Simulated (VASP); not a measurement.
# Vibrational modes of BPO₄

BPO₄ (space group I4̄, No. 82); a = 4.328 Å and c = 6.662 Å. The arrows show how the atoms move in two of the vibrations at the zone centre; half a period later all arrows turn round. Modes computed with PBEsol+D3(BJ) in VASP, at the computed lattice constants.

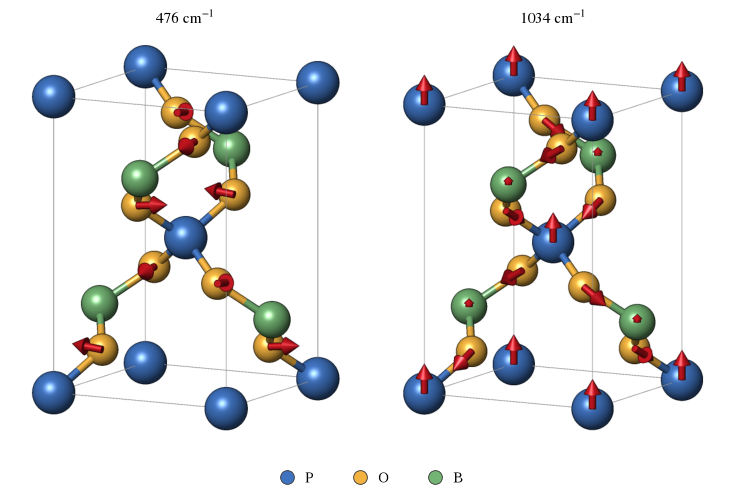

The mode at 476 cm⁻¹: the P atom and the B atom stay at rest and the O atoms move. The mode at 1034 cm⁻¹: O has 71 % of the kinetic energy.

Run time: 7.9 min on 4 MPI ranks of Intel Xeon Platinum 8488C (Sapphire Rapids), shared host (VASP, finite displacements, PBEsol+D3(BJ), BPO4, 6 atoms, k-mesh 8×8×8, cutoff 520 eV).
